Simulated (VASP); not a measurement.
## Single-point calculation at one volume of an equation of state, with input and output: NiO₂

- system: NiO₂ (C2/m, 3 atoms in the cell)
- method: Kohn-Sham DFT of a periodic cell, PBE, VASP PAW PBE potentials, recommended, spin-polarised (VASP 6.6.1)

The structure derives from an entry of the Crystallography Open Database. Its volume is 0.97 times that of the source entry. It belongs to a series of runs on one base structure; here: grid = ENCUT=400 k=7x7x4 ISMEAR=0 SIGMA=0.05 PREC=Accurate EDIFF=1e-06 LREAL=False ADDGRID=False LASPH=True; volume scaled by 0.97.

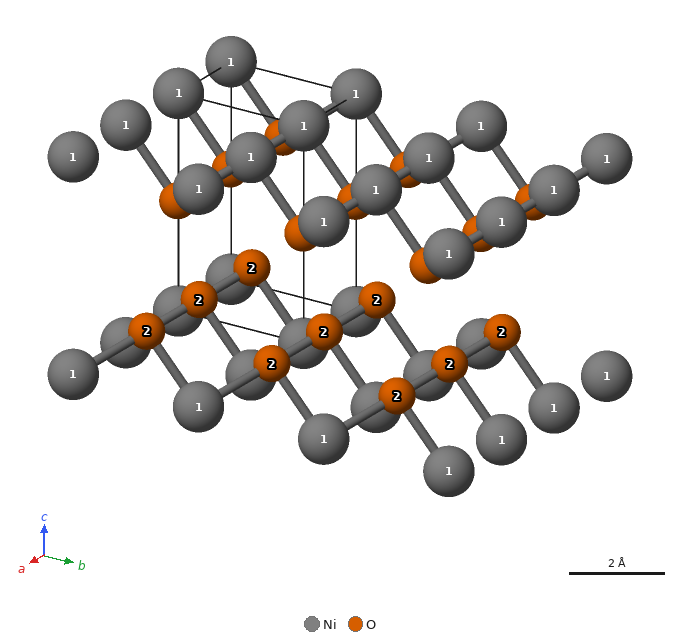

*The input geometry (ball-and-stick view of the reduced cell, repeated 3 × 3 × 1, seen slightly off an axis; atoms are numbered from 1 in the order of the input).*

### INCAR
```
PREC = Accurate
ENCUT = 400
EDIFF = 1E-6
ISMEAR = 0
SIGMA = 0.05
LREAL = False
LASPH = True
NELM = 100
ALGO = Normal
ISIF = 2
LWAVE = False
LCHARG = False
ISPIN = 2
MAGMOM = 1 0 0
LORBIT = 11
LMAXMIX = 4
GGA = PE
ADDGRID = False
```

### KPOINTS
```
regular mesh
0
Gamma
  7 7 4
```

### POSCAR
```
NiO2
1.0
    2.4130750841     -1.3928364020      0.0000000000
    2.4130750841      1.3928364020      0.0000000000
   -1.5910855912      0.0000000000      4.4795924528
Ni O
1 2
Direct
    0.0000000000      0.0000000000      0.0000000000
    0.2620000000      0.2620000000      0.7690000000
    0.7380000000      0.7380000000      0.2310000000
```

Hardware: 1 thread of Intel Xeon (Granite Rapids), 64 GiB of memory available, shared host.

Command:
```bash
cat potpaw_PBE.64/Ni/POTCAR potpaw_PBE.64/O/POTCAR > POTCAR
mpirun -np 1 vasp_std > vasp.out
```

### OSZICAR
```
N       E                     dE             d eps       ncg     rms          rms(c)
DAV:   1     0.125033708169E+03    0.12503E+03   -0.97430E+03  3944   0.131E+03
DAV:   2    -0.154123660743E+02   -0.14045E+03   -0.13350E+03  4224   0.299E+02
DAV:   3    -0.249258242075E+02   -0.95135E+01   -0.94351E+01  4728   0.904E+01
DAV:   4    -0.250376607210E+02   -0.11184E+00   -0.11179E+00  4816   0.103E+01
DAV:   5    -0.250397714287E+02   -0.21107E-02   -0.21105E-02  4904   0.127E+00    0.274E+01
DAV:   6    -0.331629728411E+02   -0.81232E+01   -0.68933E+01  4888   0.194E+02    0.477E+01
DAV:   7    -0.173857777904E+02    0.15777E+02   -0.22529E+01  4296   0.117E+02    0.706E+00
DAV:   8    -0.173758160729E+02    0.99617E-02   -0.28383E+00  5896   0.339E+01    0.374E+00
DAV:   9    -0.174490187794E+02   -0.73203E-01   -0.72868E-01  5728   0.270E+01    0.335E+00
DAV:  10    -0.173381795026E+02    0.11084E+00   -0.14574E-01  4800   0.130E+01    0.829E-01
DAV:  11    -0.173336474552E+02    0.45320E-02   -0.42030E-02  5736   0.597E+00    0.443E-01
DAV:  12    -0.173324969934E+02    0.11505E-02   -0.80922E-03  5472   0.245E+00    0.986E-02
DAV:  13    -0.173325250559E+02   -0.28062E-04   -0.90898E-04  4928   0.283E-01    0.606E-02
DAV:  14    -0.173325009916E+02    0.24064E-04   -0.93526E-05  5800   0.191E-01    0.161E-02
DAV:  15    -0.173325019137E+02   -0.92205E-06   -0.12837E-05  4360   0.484E-02    0.646E-03
DAV:  16    -0.173325016557E+02    0.25796E-06   -0.20075E-06  4200   0.178E-02
   1 F= -.17332502E+02 E0= -.17332502E+02  d E =-.129830E-16  mag=    -0.0000
```

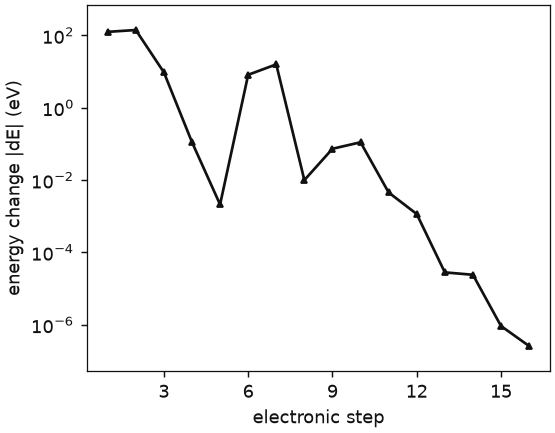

*Convergence of the self-consistent field: energy change |dE| against the electronic step.*

It takes 16 electronic steps. The density is held fixed in the first few steps, and dE rises again when its update begins.

### Parts of OUTCAR
```
PREC = Accurate
   ENCUT = 400
   EDIFF = 1E-6
   ISMEAR = 0
   LREAL = False
   LASPH = True
   NELM = 100
   ISIF = 2
   ISPIN = 2
   LORBIT = 11
   GGA = PE

 Found     60 irreducible k-points:

 Following reciprocal coordinates:
            Coordinates               Weight
  0.000000  0.000000  0.000000      1.000000
  0.142857  0.000000  0.000000      4.000000
  0.285714  0.000000 -0.000000      4.000000
  0.428571 -0.000000  0.000000      4.000000
  0.142857  0.142857  0.000000      2.000000
  0.285714  0.142857  0.000000      4.000000
   k-points           NKPTS =     60   k-points in BZ     NKDIM =     60   number of bands    NBANDS=     16
   number of dos      NEDOS =    301   number of ions     NIONS =      3
   total plane-waves  NPLWV =  10368
   dimension x,y,z NGX =    18 NGY =   18 NGZ =   32
   dimension x,y,z NGXF=    36 NGYF=   36 NGZF=   64
   ions per type =               1   2
   NGX,Y,Z   is equivalent  to a cutoff of  10.74, 10.74, 11.19 a.u.
   NGXF,Y,Z  is equivalent  to a cutoff of  21.48, 21.48, 22.38 a.u.
 SYSTEM =  unknown system
   PREC   = accura    normal or accurate (medium, high low for compatibility)
   ISTART =      0    job   : 0-new  1-cont  2-samecut
   ICHARG =      2    charge: 1-file 2-atom 10-const
   ISPIN  =      2    spin polarized calculation?
   LNONCOLLINEAR =      F non collinear calculations
   LSORBIT =      F    spin-orbit coupling
   LASPH  =      T    aspherical Exc in radial PAW
   ENCUT  =  400.0 eV  29.40 Ry    5.42 a.u.   4.54  4.54  7.75*2*pi/ulx,y,z
   NELM   =    100;   NELMIN=  2; NELMDL= -5     # of ELM steps
   EDIFF  = 0.1E-05   stopping-criterion for ELM
   LREAL  =      F    real-space projection
   EDIFFG = 0.1E-04   stopping-criterion for IOM
   NSW    =      0    number of steps for IOM
   IBRION =     -1    ionic relax: 0-MD 1-quasi-New 2-CG
   NFREE  =      0    steps in history (QN), initial steepest desc. (CG)
   ISIF   =      2    stress and relaxation
   ISYM   =      2    0-nonsym 1-usesym 2-fastsym
   POTIM  = 0.5000    time-step for ionic-motion
   TEBEG  =    0.0;   TEEND  =   0.0 temperature during run
   PSTRESS=    0.0 pullay stress
   NELECT =      22.0000    total number of electrons
   NUPDOWN=      -1.0000    fix difference up-down
   EMIN   =  10.00;   EMAX   =-10.00  energy-range for DOS
   EFERMI =   0.00;   METHOD = LEGACY
   ISMEAR =     0;   SIGMA  =   0.05  broadening in eV -4-tet -1-fermi 0-gaus
   EFERMI_NEDOS =   21; number of points for ismear=-14 and -15
   IALGO  =     38    algorithm
   IMIX   =      4    mixing-type and parameters
     AMIX     =   0.40;   BMIX     =  1.00
     AMIX_MAG =   1.60;   BMIX_MAG =  1.00
  volume/ion in A,a.u.               =      10.04        67.74
  Fermi-wavevector in a.u.,A,eV,Ry     =   1.474470  2.786344 29.579902  2.174061
  Thomas-Fermi vector in A             =   2.589237
   LORBIT       =     11    0 simple, 1 ext, 2 COOP (PROOUT), +10 PAW based schemes
   GGA     = PE    functional components
   LHFCALC =     F    Hartree Fock is set to
   AEXX    =    0.0000 exact exchange contribution
   IVDW    =     0    specifies the selected vdW correction
   LEPSILON=     F    determine dielectric tensor
   LRPA    =     F    only Hartree local field effects (RPA)
 spin polarized calculation
 Gauss-broadening in eV      SIGMA  =   0.05
  energy-cutoff  :      400.00
  volume of cell :       30.11
 maximum number of plane-waves:       561
 NGX is ok and might be reduce to    18
   NGX =  9   NGY =  9   NGZ = 15

 number of electron      21.9999997 magnetization       0.0000174

 number of electron      21.9999997 magnetization      -0.0000040

 Free energy of the ion-electron system (eV)
  ---------------------------------------------------
  ext. energy  EPLUGINS =         0.00000000
  ---------------------------------------------------
  free energy    TOTEN  =       -17.33250166 eV

  energy without entropy =      -17.33250166  energy(sigma->0) =      -17.33250166

 E-fermi :   3.3258     XC(G=0): -11.1887     alpha+bet :-10.9220

 val. band max:        3.0486861466   @ k =   0.1429   0.1429   0.5000
 cond. band min:       3.8090184303   @ k =   0.2857   0.2857   0.5000
 fundamental gap:      0.7603322837
 Fermi energy:         3.3258060499

 spin component 1

 k-point     1 :       0.0000    0.0000    0.0000
  band No.  band energies     occupation
      1     -16.1146      1.00000
      2     -14.0356      1.00000
      3      -2.7694      1.00000
      4      -1.7863      1.00000
      5      -1.7054      1.00000
      6       1.0237      1.00000
      7       1.0667      1.00000
      8       2.2555      1.00000
      9       2.3231      1.00000
     10       2.3994      1.00000
     11       2.6641      1.00000
     12       4.9715      0.00000
     13       5.0905      0.00000
     14      10.7281      0.00000
     15      14.2567      0.00000
     16      18.9867      0.00000

 k-point     2 :       0.1429    0.0000    0.0000
  band No.  band energies     occupation
      1     -15.8591      1.00000
      2     -14.0288      1.00000
      3      -2.4410      1.00000
      4      -1.8604      1.00000
      5      -1.5859      1.00000
      6       0.3491      1.00000
      7       0.7002      1.00000
      8       1.8052      1.00000
      9       2.4836      1.00000
     10       2.5212      1.00000
     11       2.7566      1.00000
     12       4.5718      0.00000
     13       4.8809      0.00000
     14      11.7056      0.00000
     15      15.2589      0.00000
     16      18.7612      0.00000

 k-point     3 :       0.2857    0.0000   -0.0000
  band No.  band energies     occupation
      1     -15.2138      1.00000
      2     -14.0360      1.00000
      3      -2.1538      1.00000
      4      -1.4280      1.00000
      5      -1.3509      1.00000
      6      -1.1913      1.00000
      7       0.4021      1.00000
      8       1.4907      1.00000
      9       1.8907      1.00000
     10       2.4035      1.00000
     11       2.6149      1.00000
     12       4.2462      0.00000
     13       4.7650      0.00000
     14      13.6722      0.00000
     15      17.1565      0.00000
     16      18.0337      0.00000

 k-point     4 :       0.4286   -0.0000    0.0000
  band No.  band energies     occupation
      1     -14.5243      1.00000
      2     -14.1415      1.00000
      3      -2.7911      1.00000
      4      -1.4293      1.00000
      5      -1.3152      1.00000
      6      -0.8021      1.00000
      7       0.7526      1.00000
      8       0.8682      1.00000
      9       1.5306      1.00000
     10       1.7378      1.00000
     11       2.2562      1.00000
     12       4.4002      0.00000
     13       4.8291      0.00000
     14      15.2780      0.00000
     15      16.6119      0.00000
     16      18.3242      0.00000

 k-point     5 :       0.1429    0.1429    0.0000
  band No.  band energies     occupation
      1     -15.8473      1.00000
      2     -14.0447      1.00000
      3      -2.3974      1.00000
      4      -1.8271      1.00000
      5      -1.6683      1.00000
      6       0.3657      1.00000
      7       0.7155      1.00000
      8       1.8539      1.00000
      9       2.3983      1.00000
     10       2.4272      1.00000
     11       2.8048      1.00000
     12       4.5529      0.00000
     13       4.9826      0.00000
     14      11.7418      0.00000
     15      15.2214      0.00000
     16      18.7500      0.00000

 k-point     6 :       0.2857    0.1429    0.0000
  band No.  band energies     occupation
      1     -15.3897      1.00000
      2     -14.0500      1.00000
      3      -2.0988      1.00000
      4      -1.6678      1.00000
      5      -1.5540      1.00000
      6      -0.3875      1.00000
      7       0.0076      1.00000
      8       1.6590      1.00000
      9       2.0740      1.00000
     10       2.4945      1.00000
     11       2.7629      1.00000
     12       4.4433      0.00000
     13       4.5947      0.00000
     14      13.2131      0.00000
     15      16.5881      0.00000
     16      18.4746      0.00000

 [... further k-points ...]

 spin component 2

 k-point     1 :       0.0000    0.0000    0.0000
  band No.  band energies     occupation
      1     -16.1146      1.00000
      2     -14.0356      1.00000
      3      -2.7693      1.00000
      4      -1.7863      1.00000
      5      -1.7054      1.00000
      6       1.0239      1.00000
      7       1.0669      1.00000
      8       2.2555      1.00000
      9       2.3231      1.00000
     10       2.3996      1.00000
     11       2.6640      1.00000
     12       4.9715      0.00000
     13       5.0905      0.00000
     14      10.7282      0.00000
     15      14.2567      0.00000
     16      18.9867      0.00000

 k-point     2 :       0.1429    0.0000    0.0000
  band No.  band energies     occupation
      1     -15.8592      1.00000
      2     -14.0288      1.00000
      3      -2.4410      1.00000
      4      -1.8604      1.00000
      5      -1.5859      1.00000
      6       0.3492      1.00000
      7       0.7004      1.00000
      8       1.8054      1.00000
      9       2.4837      1.00000
     10       2.5213      1.00000
     11       2.7566      1.00000
     12       4.5718      0.00000
     13       4.8809      0.00000
     14      11.7057      0.00000
     15      15.2589      0.00000
     16      18.7613      0.00000

 k-point     3 :       0.2857    0.0000   -0.0000
  band No.  band energies     occupation
      1     -15.2138      1.00000
      2     -14.0360      1.00000
      3      -2.1538      1.00000
      4      -1.4280      1.00000
      5      -1.3509      1.00000
      6      -1.1912      1.00000
      7       0.4023      1.00000
      8       1.4908      1.00000
      9       1.8908      1.00000
     10       2.4036      1.00000
     11       2.6151      1.00000
     12       4.2462      0.00000
     13       4.7650      0.00000
     14      13.6723      0.00000
     15      17.1566      0.00000
     16      18.0337      0.00000

 k-point     4 :       0.4286   -0.0000    0.0000
  band No.  band energies     occupation
      1     -14.5243      1.00000
      2     -14.1415      1.00000
      3      -2.7910      1.00000
      4      -1.4293      1.00000
      5      -1.3152      1.00000
      6      -0.8021      1.00000
      7       0.7527      1.00000
      8       0.8682      1.00000
      9       1.5308      1.00000
     10       1.7380      1.00000
     11       2.2564      1.00000
     12       4.4002      0.00000
     13       4.8291      0.00000
     14      15.2780      0.00000
     15      16.6120      0.00000
     16      18.3242      0.00000

 k-point     5 :       0.1429    0.1429    0.0000
  band No.  band energies     occupation
      1     -15.8473      1.00000
      2     -14.0447      1.00000
      3      -2.3973      1.00000
      4      -1.8270      1.00000
      5      -1.6683      1.00000
      6       0.3658      1.00000
      7       0.7157      1.00000
      8       1.8540      1.00000
      9       2.3984      1.00000
     10       2.4273      1.00000
     11       2.8049      1.00000
     12       4.5529      0.00000
     13       4.9826      0.00000
     14      11.7419      0.00000
     15      15.2214      0.00000
     16      18.7500      0.00000

 k-point     6 :       0.2857    0.1429    0.0000
  band No.  band energies     occupation
      1     -15.3898      1.00000
      2     -14.0500      1.00000
      3      -2.0987      1.00000
      4      -1.6678      1.00000
      5      -1.5540      1.00000
      6      -0.3874      1.00000
      7       0.0077      1.00000
      8       1.6592      1.00000
      9       2.0740      1.00000
     10       2.4947      1.00000
     11       2.7630      1.00000
     12       4.4433      0.00000
     13       4.5947      0.00000
     14      13.2131      0.00000
     15      16.5881      0.00000
     16      18.4747      0.00000

 [... further k-points ...]

------------------------ aborting loop because EDIFF is reached ----------------------------------------

  FORCE on cell =-STRESS in cart. coord.  units (eV):
  Direction    XX          YY          ZZ          XY          YZ          ZX
  --------------------------------------------------------------------------------------
  -------------------------------------------------------------------------------------
  Total       -1.7370293     -1.3799539     -3.3475515      0.0000000      0.0000000      0.4836601
  in kB      -92.4226217    -73.4236098   -178.1141421      0.0000000      0.0000000     25.7342435
  external PRESSURE =    -114.6534579 kB  Pullay stress =       0.0000000 kB

 VOLUME and BASIS-vectors are now :
 -----------------------------------------------------------------------------
  energy-cutoff  :      400.00
  volume of cell :       30.11
      direct lattice vectors                 reciprocal lattice vectors
     2.413075084 -1.392836402  0.000000000     0.207204493 -0.358979704  0.073595999
     2.413075084  1.392836402  0.000000000     0.207204493  0.358979704  0.073595999
    -1.591085591  0.000000000  4.479592453     0.000000000  0.000000000  0.223234593

 POSITION                                       TOTAL-FORCE (eV/Angst)
 -----------------------------------------------------------------------------------
      0.00000      0.00000      0.00000        -0.000000      0.000000      0.000000
      0.04091      0.00000      3.44481        -0.239796      0.000000      1.369689
      3.19416      0.00000      1.03479         0.239796      0.000000     -1.369689
 -----------------------------------------------------------------------------------
    total drift:                                0.000000     -0.000000     -0.000000

  FREE ENERGIE OF THE ION-ELECTRON SYSTEM (eV)
  ---------------------------------------------------
  free  energy   TOTEN  =       -17.3325016557 eV

  energy  without entropy=      -17.3325016557  energy(sigma->0) =      -17.33250166

 total charge

# of ion       s       p       d       tot
------------------------------------------
    1        0.475   0.726   8.166   9.367
    2        1.623   3.299   0.000   4.922
    3        1.623   3.299   0.000   4.922
--------------------------------------------------
tot          3.721   7.323   8.166  19.210

 magnetization (x)

# of ion       s       p       d       tot
------------------------------------------
    1       -0.000  -0.000   0.000   0.000
    2       -0.000  -0.000   0.000  -0.000
    3       -0.000  -0.000   0.000  -0.000
--------------------------------------------------
tot         -0.000  -0.000   0.000  -0.000
```

### CONTCAR
```
NiO2
   1.00000000000000
     2.4130750840999999   -1.3928364019999999    0.0000000000000000
     2.4130750840999999    1.3928364019999999    0.0000000000000000
    -1.5910855911999999    0.0000000000000000    4.4795924528000004
  Ni              O
     1     2
Direct
     0.0000000000000000    0.0000000000000000    0.0000000000000000
     0.2620000000000005    0.2620000000000005    0.7689999999999984
     0.7379999999999995    0.7379999999999995    0.2310000000000016

  0.00000000E+00  0.00000000E+00  0.00000000E+00
  0.00000000E+00  0.00000000E+00  0.00000000E+00
  0.00000000E+00  0.00000000E+00  0.00000000E+00
```

### Key numbers

- outcome: converged
- space group (tolerance 0.01 Å): C2/m (12)
- electrons treated: 22
- free energy: −17.3325 eV
- Fermi energy: 3.326 eV
- gap on the k-point mesh: 0.76 eV
- net moment of the cell: 0.00 μB
- pressure: −11.47 GPa
- largest force (length of the vector): 1.391 eV/Å
- wall time: 21 s
- peak memory: 0.15 GiB

### Notes

Settings chosen away from the usual ones: grid = ENCUT=400 k=7x7x4 ISMEAR=0 SIGMA=0.05 PREC=Accurate EDIFF=1e-06 LREAL=False ADDGRID=False LASPH=True; volume scaled by 0.97. The settings depart from the standard set-up of this series, which can bear on the numbers. Semilocal DFT without U tends to delocalise the d electrons of such compounds and to underestimate the gap.
